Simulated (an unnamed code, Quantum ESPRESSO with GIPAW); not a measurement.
## Solid-state NMR of CaCl2 (Hydrophilite) by GIPAW

Aim: the magnetic shielding tensor of every site in CaCl2 (Hydrophilite) and the field gradients at its nuclei.

Calculated with Quantum ESPRESSO with GIPAW 8.0dev (patched build); DFT, PBEsol, plane-wave PAW (pslibrary 1.0.0 recipes), scalar-relativistic, GIPAW; a patched development version of the program.

The database entry behind the starting cell differs from later determinations by our own check (axes up to 0.7 % off later determinations), so it need not match the best structure at ambient conditions.

## 1. Set-up

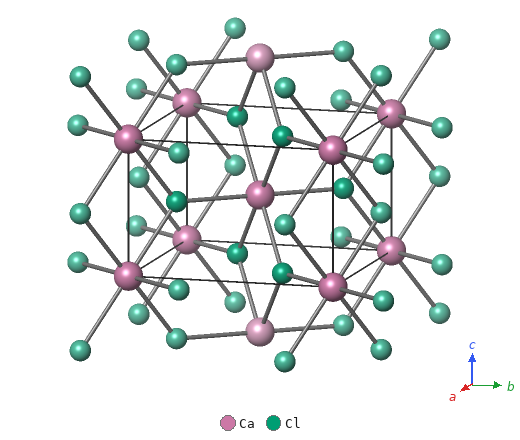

The cell as given, slightly off an axis (calcium pink, chlorine teal). Some periodic images of atoms are drawn too.

The cell is an entry of the Crystallography Open Database; it need not be the form that is stable at ambient conditions.

This structure had its atoms relaxed beforehand (DFT, PBEsol, plane-wave PAW, default files (PAW set soft_2), scalar-relativistic, the unnamed code), starting from the database entry, since shieldings follow bond lengths closely.

## 2. The SCF step

GIPAW is a response on top of the ground state, so the wavefunctions come first. Their errors pass straight into the induced current, hence the tight threshold. No empty states are asked for: the response is solved without them. The mesh has a spacing of 0.38 Å⁻¹ at most. The PAW files were made with ld1.x from the pslibrary 1.0.0 recipes, with GIPAW reconstruction switched on.

File scf.in:

```
&control
  calculation = 'scf'
  prefix = 'x'
  outdir = './tmp/'
  pseudo_dir = './'
/
&system
  ibrav = 0
  nat = 6
  ntyp = 2
  ecutwfc = 55
  ecutrho = 330
  nbnd = 24
/
&electrons
  conv_thr = 1.0d-10
  mixing_beta = 0.7
  electron_maxstep = 100
/
ATOMIC_SPECIES
  Ca 40.078 Ca.pbesol-spn-kjpaw_psl.1.0.0-gipaw.UPF
  Cl 35.450 Cl.pbesol-n-kjpaw_psl.1.0.0-gipaw.UPF
CELL_PARAMETERS angstrom
  6.24000000 0.00000000 0.00000000
  0.00000000 6.43000000 0.00000000
  0.00000000 0.00000000 4.20000000
ATOMIC_POSITIONS crystal
  Ca 0.50000000 0.50000000 0.50000000
  Ca -0.00000000 -0.00000000 0.00000000
  Cl 0.21835475 0.82719438 0.50000000
  Cl 0.78164525 0.17280562 0.50000000
  Cl 0.71835475 0.67280562 0.00000000
  Cl 0.28164525 0.32719438 0.00000000
K_POINTS automatic
  3 3 4 0 0 0
```

Command:

```sh
mpirun -np 4 pw.x -nk 4 -in scf.in > scf.out
```

The log of the run:

```text
using ibrav=0 with symmetry is DISCOURAGED, use correct ibrav instead

     bravais-lattice index     =            0
     lattice parameter (alat)  =      11.7919  a.u.
     unit-cell volume          =    1137.2121 (a.u.)^3
     number of atoms/cell      =            6
     number of atomic types    =            2
     number of electrons       =        48.00
     number of Kohn-Sham states=           24
     kinetic-energy cutoff     =      55.0000  Ry
     charge density cutoff     =     330.0000  Ry
     scf convergence threshold =      1.0E-10
     mixing beta               =       0.7000
     number of iterations used =            8  plain     mixing
     Exchange-correlation= SLA-PW-PSX-PSC
                           (   1   4  10   8   0   0   0)
[...]
Ca               10.00    40.07800     Ca( 1.00)
     Cl                7.00    35.45000     Cl( 1.00)

      8 Sym. Ops., with inversion, found ( 4 have fractional translation)
[...]
number of k points=    12
[...]
Dense  grid:   114939 G-vectors     FFT dimensions: (  72,  72,  48)

     Smooth grid:    62679 G-vectors     FFT dimensions: (  60,  60,  40)

     Check: negative core charge=   -0.000001

     Initial potential from superposition of free atoms

     starting charge      47.9908, renormalised to      48.0000
     Starting wfcs are   32 randomized atomic wfcs

     Self-consistent Calculation

     iteration #  1     ecut=    55.00 Ry     beta= 0.70
     Davidson diagonalization with overlap
     ethr =  1.00E-02,  avg # of iterations =  2.0

     Threshold (ethr) on eigenvalues was too large:
     Diagonalizing with lowered threshold

     Davidson diagonalization with overlap
     ethr =  4.55E-04,  avg # of iterations =  6.8

     total energy              =    -576.23744016 Ry
     estimated scf accuracy    <       0.14133856 Ry

     iteration #  2     ecut=    55.00 Ry     beta= 0.70
     Davidson diagonalization with overlap
     ethr =  2.94E-04,  avg # of iterations =  5.1

     total energy              =    -576.29313773 Ry
     estimated scf accuracy    <       0.03058416 Ry

     iteration #  3     ecut=    55.00 Ry     beta= 0.70
[...]
total energy              =    -576.29946315 Ry
     estimated scf accuracy    <       0.00301911 Ry

[...]
total energy              =    -576.30357621 Ry
[...]
iteration # 14     ecut=    55.00 Ry     beta= 0.70
     Davidson diagonalization with overlap
     ethr =  6.18E-13,  avg # of iterations =  7.2

     total energy              =    -576.30357621 Ry
     estimated scf accuracy    <          1.4E-10 Ry

     iteration # 15     ecut=    55.00 Ry     beta= 0.70
     Davidson diagonalization with overlap
     ethr =  2.92E-13,  avg # of iterations =  6.8

     End of self-consistent calculation
     [one-electron energies left out]

!    total energy              =    -576.30357621 Ry
     total all-electron energy =     -6405.742545 Ry
     estimated scf accuracy    <          1.2E-11 Ry

     The total energy is the sum of the following terms:
     one-electron contribution =     -99.97381440 Ry
     hartree contribution      =      66.67718972 Ry
     xc contribution           =     -67.05018085 Ry
     ewald contribution        =    -182.61821055 Ry
     one-center paw contrib.   =    -293.33856012 Ry

     convergence has been achieved in  15 iterations
[...]
JOB DONE.
```

Hardware: 4 MPI ranks of Arm Neoverse V2, shared host.

It converged in 15 cycles to an estimated accuracy of 1e-11 Ry, on 12 irreducible k-points.

## 3. Shieldings

A uniform field breaks periodicity, so gipaw.x applies it as a wave of small q and takes the limit. It solves for the first-order states, builds the induced current and gets the field at each nucleus by Biot–Savart; the PAW spheres add what the smooth waves miss near the nuclei. pawproj makes the reconstruction use the PAW data sets' own projectors.

File nmr.in:

```
&inputgipaw
  job = 'nmr'
  prefix = 'x'
  tmp_dir = './tmp/'
  restart_mode = 'from_scratch'
  verbosity = 'low'
  q_gipaw = 0.01
  spline_ps = .true.
  conv_threshold = 1.0d-14
  use_nmr_macroscopic_shape = .false.
  pawproj(1) = .true.
  pawproj(2) = .true.
/
```

Command:

```sh
mpirun -np 4 gipaw.x -in nmr.in > nmr.out
```

The log of the run:

```text
[banner, memory and clock lines left out]
[a note of our patched build left out]

     Parallelizing q-star over 1 images

     IMPORTANT: XC functional enforced from input :
     Exchange-correlation= PBESOL
                           (   1   4  10   8   0   0   0)
     Any further DFT definition will be discarded
     Please, verify this is what you really want

     Check: negative core charge=   -0.000001
[...]
projs nearly linearly dependent: l=0  n1,n2= 1, 2  s=  0.99168239
[...]
alpha_pv=     76.3843 eV

     spline_ps is .false., expect some extrapolation errors

     q-space interpolation up to    66.00 Rydberg

     GIPAW job: nmr
     NMR macroscopic correction: no
[...]
Computing the magnetic susceptibility     isolve=0    ethr=  0.1000E-13
     Starting from scratch
     k-point #    1 of    12      pool #  1
[...]
End of magnetic susceptibility calculation

     f-sum rule (1st term):
           -51.4394          0.0000          0.0000
             0.0000        -51.4395          0.0000
             0.0000          0.0000        -51.4556

     f-sum rule (2nd term):
            -1.1345          0.0000          0.0000
             0.0000         -1.1339          0.0000
             0.0000          0.0000         -1.1354

     f-sum rule (should be   -52.5732):
           -52.5739          0.0000          0.0000
             0.0000        -52.5734          0.0000
             0.0000          0.0000        -52.5910

[... susceptibilities left out ...]
     Contributions to the NMR chemical shifts: -------------------------------

     Macroscopic shape contribution in ppm:                    0.00
             0.0000          0.0000          0.0000
             0.0000          0.0000          0.0000
             0.0000          0.0000          0.0000

     Core contribution in ppm:

     Atom  1  Ca  pos: (  0.500000  0.515224  0.336538)  core sigma:        1264.01
     Atom  2  Ca  pos: (  0.000000  0.000000  0.000000)  core sigma:        1264.01
     Atom  3  Cl  pos: (  0.218355  0.852381  0.336538)  core sigma:        1049.87
     Atom  4  Cl  pos: (  0.781645  0.178067  0.336538)  core sigma:        1049.87
     Atom  5  Cl  pos: (  0.718355  0.693292  0.000000)  core sigma:        1049.87
     Atom  6  Cl  pos: (  0.281645  0.337157  0.000000)  core sigma:        1049.87

     Bare contribution in ppm:

     Atom  1  Ca  pos: (  0.500000  0.515224  0.336538)  bare sigma:          85.76
[...]
Atom  2  Ca  pos: (  0.000000  0.000000  0.000000)  bare sigma:          85.76
[...]
Atom  3  Cl  pos: (  0.218355  0.852381  0.336538)  bare sigma:          63.31
[...]
Atom  4  Cl  pos: (  0.781645  0.178067  0.336538)  bare sigma:          63.31
[...]
Atom  5  Cl  pos: (  0.718355  0.693292  0.000000)  bare sigma:          63.31
[...]
Atom  6  Cl  pos: (  0.281645  0.337157  0.000000)  bare sigma:          63.31
[...]
Diamagnetic contribution in ppm:

     Atom  1  Ca  pos: (  0.500000  0.515224  0.336538)  dia sigma:          -3.48
[...]
Atom  2  Ca  pos: (  0.000000  0.000000  0.000000)  dia sigma:          -3.48
[...]
Atom  3  Cl  pos: (  0.218355  0.852381  0.336538)  dia sigma:          -7.92
[...]
Atom  4  Cl  pos: (  0.781645  0.178067  0.336538)  dia sigma:          -7.92
[...]
Atom  5  Cl  pos: (  0.718355  0.693292  0.000000)  dia sigma:          -7.92
[...]
Atom  6  Cl  pos: (  0.281645  0.337157  0.000000)  dia sigma:          -7.92
[...]
Paramagnetic contribution in ppm:

     Atom  1  Ca  pos: (  0.500000  0.515224  0.336538)  para sigma:        -597.25
[...]
Atom  2  Ca  pos: (  0.000000  0.000000  0.000000)  para sigma:        -597.25
[...]
Atom  3  Cl  pos: (  0.218355  0.852381  0.336538)  para sigma:        -529.81
[...]
Atom  4  Cl  pos: (  0.781645  0.178067  0.336538)  para sigma:        -529.81
[...]
Atom  5  Cl  pos: (  0.718355  0.693292  0.000000)  para sigma:        -529.81
[...]
Atom  6  Cl  pos: (  0.281645  0.337157  0.000000)  para sigma:        -529.81
[...]
Paramagnetic US occ-occ contribution in ppm:

     Atom  1  Ca  pos: (  0.500000  0.515224  0.336538)  para_oo sigma:          -1.21
[...]
Atom  2  Ca  pos: (  0.000000  0.000000  0.000000)  para_oo sigma:          -1.21
[...]
Atom  3  Cl  pos: (  0.218355  0.852381  0.336538)  para_oo sigma:           1.62
[...]
Atom  4  Cl  pos: (  0.781645  0.178067  0.336538)  para_oo sigma:           1.62
[...]
Atom  5  Cl  pos: (  0.718355  0.693292  0.000000)  para_oo sigma:           1.62
[...]
Atom  6  Cl  pos: (  0.281645  0.337157  0.000000)  para_oo sigma:           1.62
[...]
Paramagnetic US L_R Q_R contribution in ppm:

     Atom  1  Ca  pos: (  0.500000  0.515224  0.336538)  para_lq sigma:         278.31
[...]
Atom  2  Ca  pos: (  0.000000  0.000000  0.000000)  para_lq sigma:         278.31
[...]
Atom  3  Cl  pos: (  0.218355  0.852381  0.336538)  para_lq sigma:         148.18
[...]
Atom  4  Cl  pos: (  0.781645  0.178067  0.336538)  para_lq sigma:         148.18
[...]
Atom  5  Cl  pos: (  0.718355  0.693292  0.000000)  para_lq sigma:         148.18
[...]
Atom  6  Cl  pos: (  0.281645  0.337157  0.000000)  para_lq sigma:         148.18
[...]
Total NMR chemical shifts in ppm: ---------------------------------------
     (adopting the Simpson convention for anisotropy and asymmetry)-----------

     Atom  1  Ca  pos: (  0.500000  0.515224  0.336538)  Total sigma:        1026.14
          1016.2358        -19.3691         -0.0000
           -17.8307       1019.8964          0.0000
            -0.0000         -0.0000       1042.2860

     Ca      1    anisotropy:    -40.14    eta:    0.2066
[...]
Atom  2  Ca  pos: (  0.000000  0.000000  0.000000)  Total sigma:        1026.14
[... its tensor is left out ...]
     Atom  3  Cl  pos: (  0.218355  0.852381  0.336538)  Total sigma:         725.25
           726.2543        -95.5988          0.0000
           -94.4813        726.5354          0.0000
             0.0000          0.0000        722.9492

     Cl      3    anisotropy:    144.28    eta:    0.9522
[...]
Atom  4  Cl  pos: (  0.781645  0.178067  0.336538)  Total sigma:         725.25
[... its tensor is left out ...]
     Atom  5  Cl  pos: (  0.718355  0.693292  0.000000)  Total sigma:         725.25
[... its tensor is left out ...]
     Atom  6  Cl  pos: (  0.281645  0.337157  0.000000)  Total sigma:         725.25
[... its tensor is left out ...]
```

Hardware: 4 MPI ranks.

The f-sum rule is met to 0.018 of 52.6 (0.03 %). Converged shieldings require that this miss be small, but a small miss does not prove them.

From the symmetric part of each tensor, with principal values σ11 ≤ σ22 ≤ σ33: σ_iso is their mean, the span is σ33 − σ11 and the skew 3(σ_iso − σ22)/span. (gipaw.x prints an anisotropy in another convention.)

```csv
site,atom no.,atoms in cell,σ_iso (ppm),span (ppm),skew
Ca,1,2,1026,43,-0.74
Cl,3,4,725.2,190.1,0.04
```

The macroscopic shape term is switched off. For a spherical sample the valence susceptibility of this run would add about 9 ppm to every site, a rough estimate, since the susceptibility converges slowly and lacks part of the PAW terms. Differences within the crystal don't depend on it, but shieldings of different compounds can't be compared to better than a few ppm without it.

In this run the largest span is that of Cl (site symmetry m), with principal values 631.4, 722.9 and 821.4 ppm.

## 4. Field gradients

43Ca and 35Cl have a quadrupole moment, which couples to the field gradient and broadens the lines. The gradient is a property of the ground-state density and needs no response; it is taken from a second code that counts the whole PAW charge. C_Q = eQV_zz/h, with Q = -0.0408 barn for 43Ca, -0.08112 barn for 35Cl.

This step: DFT, PBEsol, plane-wave PAW, default files (PAW set soft_2), scalar-relativistic, field gradients (unnamed code), on the same atoms.

File input.yaml:

```yaml
crystal:
  lattice:
    - [6.24, 0.0, 0.0]
    - [0.0, 6.43, 0.0]
    - [0.0, 0.0, 4.2]
  atoms:
    - { symbol: Ca, position: [0.5, 0.5, 0.5] }
    - { symbol: Ca, position: [0.0, 0.0, 0.0] }
    - { symbol: Cl, position: [0.2183547453, 0.8271943787, 0.5] }
    - { symbol: Cl, position: [0.7816452547, 0.1728056213, 0.5] }
    - { symbol: Cl, position: [0.7183547453, 0.6728056213, 0.0] }
    - { symbol: Cl, position: [0.2816452547, 0.3271943787, 0.0] }
kpoints:
  mp_grid: { grid: [3, 3, 4] }
scf:
  occupations: { method: fixed }
hamiltonian:
  xc: pbesol
output:
  forces: false
  stress: false
  efg: { quadrupole_moments_barn: { Ca: -0.0408, Cl: -0.08112 } }
  write_density: true
  write_potential: true
  elf: true
  volumetric_format: npy
```

Command:

```sh
dft run input.yaml --threads 4 --pin off --max-ram 8192MiB --backend cpu --events-out ev --progress --plain --runs-dir out
```

The log of the run:

```text
[... set-up, SCF cycles and energies left out ...]
--- PAW observables at the nuclei: V_zz in 10²¹ V/m², potentials from the cell's mean, atoms counted from 1 ---
  atom   1  Ca V_zz =    -0.889847   η = 0.8894   by run symmetry: allowed   C_q = +0.8779 MHz
  atom   2  Ca V_zz =    -0.889847   η = 0.8894   by run symmetry: allowed   C_q = +0.8779 MHz
  atom   3  Cl V_zz =    -5.199384   η = 0.4001   by run symmetry: allowed   C_q = +10.1985 MHz
  atom   4  Cl V_zz =    -5.199384   η = 0.4001   by run symmetry: allowed   C_q = +10.1985 MHz
  atom   5  Cl V_zz =    -5.199384   η = 0.4001   by run symmetry: allowed   C_q = +10.1985 MHz
  atom   6  Cl V_zz =    -5.199384   η = 0.4001   by run symmetry: allowed   C_q = +10.1985 MHz
--- Band table (eV; the first three rows and the last of 12) ---
  k-point 0: bands = ["-36.5372", "-36.5358", "-17.6984", "-17.6980", "-17.6458", "-17.6457", "-17.6270", "-17.6205", "-11.4139", "-11.0196", "-10.8789", "-10.8671", "-1.1046", "-0.1793", "-0.0813", "0.2452", "0.4137", "0.4477", "0.4571", "0.5535", "1.2012", "1.4936", "1.5175", "1.6499", "6.9865", "7.0792", "7.6052", "7.8635", "8.0181", "8.0247"]
  k-point 1: bands = ["-36.5357", "-36.5347", "-17.6815", "-17.6803", "-17.6730", "-17.6691", "-17.6460", "-17.6449", "-11.2610", "-10.9767", "-10.9142", "-10.9058", "-0.8255", "-0.1153", "0.0651", "0.0809", "0.1899", "0.2547", "0.5184", "0.6555", "0.7343", "1.2591", "1.2980", "1.4322", "7.5715", "7.7755", "7.7906", "7.9030", "8.0129", "8.2112"]
  k-point 2: bands = ["-36.5339", "-36.5339", "-17.7173", "-17.7173", "-17.6595", "-17.6595", "-17.6491", "-17.6491", "-11.0205", "-11.0205", "-10.9473", "-10.9473", "-0.3001", "-0.3001", "-0.1407", "-0.1407", "0.2111", "0.2111", "0.6405", "0.6405", "0.8242", "0.8242", "1.0843", "1.0843", "7.9724", "7.9724", "8.0366", "8.0366", "8.2342", "8.2342"]
  k-point 11: bands = ["-36.5339", "-36.5339", "-17.7246", "-17.7173", "-17.6598", "-17.6523", "-17.6490", "-17.6490", "-11.0217", "-11.0002", "-10.9656", "-10.9450", "-0.6893", "-0.5789", "-0.2104", "-0.1841", "0.2971", "0.4334", "0.5204", "0.6462", "1.0707", "1.1873", "1.2696", "1.2888", "7.4685", "7.6899", "7.8657", "8.3218", "8.4278", "8.6338"]

[the lines on potentials at the nuclei are left out]
```

Run time: 1.5 s. Hardware: 4 threads; peak memory 0.46 GiB.

gipaw.x (job efg) gives them too; on PAW files it lacks the augmentation charge of neighbouring atoms. V_zz in 10²¹ V/m²:

```csv
site,unnamed code,gipaw.x,"η_Q, first","η_Q, second"
Ca,-0.890,-0.975,0.89,0.86
Cl,-5.199,-5.029,0.40,0.39
```

Gradients over 0.05 agree within 10 %.

Among nuclei of half-integer spin the second-order effect is largest for 35Cl on Cl (spin 3/2, C_Q 10.20 MHz): at 9.4 T it moves the centre of gravity of the MAS line by -1777 ppm from δ_iso, and by a quarter of that at twice the field, by δ_Q = −(3/40)(C_Q/ν0)²(1 + η²/3)[I(I+1) − 3/4]/[I²(2I−1)²] × 10⁶ ppm with ν0 = 39.3 MHz. A line so broad is out of reach of MAS and is recorded static.

## 5. NMR parameters by site

A shielding is counted from the bare nucleus and a shift from a reference compound, with the opposite sign. A fitted line does better than one reference, as its slope takes up part of the functional's error.

Shifts follow from reference lines fitted to measured solids with this functional and these files. 43Ca: δ = (1119 − σ) / 1.205, zero at aqueous Ca2+, fitted to 4 measured values, from CaCrO4, Ca(OH)2, CaSO4·2H2O and CaO, with a scatter of 3.1 ppm r.m.s. (this compound left out), with σ taken with the shape term of a sphere (8.5 ppm here). Kinds of site that fitted badly were split off after the misses were seen, so the scatter is that of the points kept.

Covalently bonded atoms count as neighbours within 1.18 times the sum of their radii. Otherwise a cation's neighbours lie within 1.2 times its shortest bond (1.3 for large cations, each anion's radius taken off where they differ), and an anion's are the cations that count it.

```csv
site,atom no.,atoms in cell,surroundings,bonds (Å),δ_iso (ppm),C_Q (MHz),η_Q
Ca,1,2,CaCl6,2.740,70,0.88,0.89
Cl,3,4,bound to Ca3,2.740,-,10.20,0.40
```

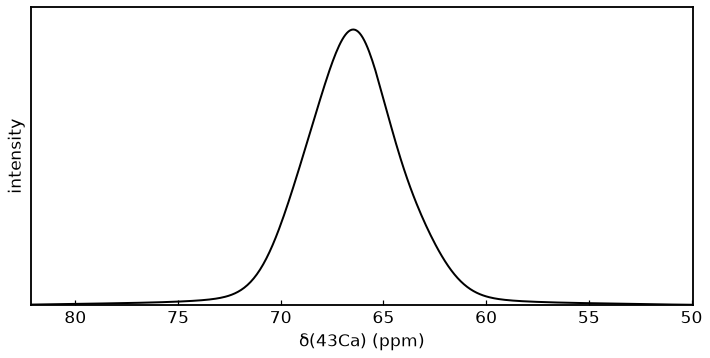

Simulated spectrum: 43Ca fast MAS, 9.4 T (27.0 MHz), central transition to second order, lines broadened by 3 ppm; rigid lattice, with dipolar and J couplings and satellite transitions left out. Most prominent maxima (ppm: height): 66.5: 1.00.

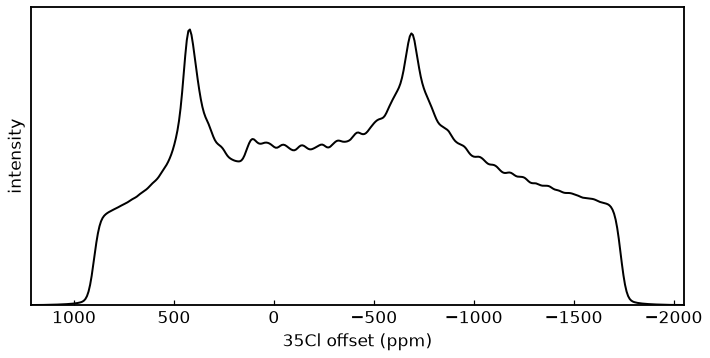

Simulated spectrum: 35Cl static powder, 20 T (83.5 MHz), central transition to second order, lines broadened by 53 ppm; the axis counts ppm from the isotropic position of Cl, as −Δσ; rigid lattice, with dipolar and J couplings and satellite transitions left out. Most prominent maxima (ppm: height): 420: 1.00, -688: 0.99.

## 6. What the settings change

Each row names what was changed: the structure as given shows what the relaxation did; another functional shows how far the paramagnetic term hangs on the exchange-correlation form; another cutoff tests the basis; another mesh tests the sampling of the zone.

Changes of σ_iso (ppm) against the run above (PBEsol, cutoffs 55 and 330 Ry, mesh 3×3×4). A run is marked as doubtful where the f-sum miss passes 0.015 electrons, or that much for each three atoms in larger cells (with Tl, Pb, Hg, Bi or Sn a third of that, or a mesh spacing over 0.26 Å⁻¹), or where the susceptibility is unphysically large.

```csv
run,f-sum miss,Ca,Cl
structure as given,0.017,+0.8,+0.7
LDA,0.021,-24.3,-35.9
cutoffs 40 and 280 Ry (coarse on purpose),0.016,-12.2,+0.2
mesh 2×2×3 (marked),0.097,-6.7,-19.3
Wu-Cohen,0.017,+1.0,+1.4
cutoffs 70 and 420 Ry,0.019,+2.1,-0.1
```

The largest move is -35.9 ppm, on Cl, from LDA.

## 7. Summary of results

```json
{
  "43Ca shift": "70 ppm",
  "43Ca size of C_Q": "0.88 MHz",
  "35Cl shielding without shape term": "725.2 ppm",
  "35Cl size of C_Q": "10.20 MHz"
}
```

In words: 43Ca has one site (CaCl6), with isotropic shift 70 ppm and C_Q 0.88 MHz. Going to cutoffs 70 and 420 Ry changes no isotropic shielding by more than 2.1 ppm, a first measure of the error left in that respect. A finer mesh was not carried through on these files. The run with cutoffs 40 and 280 Ry is off by 12 ppm on Ca. The largest change with the functional is 35.9 ppm in absolute shielding; part of that drops out once each functional has its own reference line. This build of gipaw.x prints that it is not audited and that its numbers are no references by themselves. It also reports spline_ps as false although the input sets it; why was not traced.

[Banner, clock, file and message-heading lines were taken out of the pw.x and gipaw.x logs.]

[Logs are printed without paths, hosts, clocks, repeated set-up lines and the standing remarks that a program may print on its own settings, such as how far it seeks lower states.]

[Hosts, paths, dates, database ids (printed as entryN), source tags and the programs' standing remarks are cut or masked in the printed files.]

[Where no reference line passes its bar on scatter, no shift is given, so a measured shift of this compound may stand uncompared.]
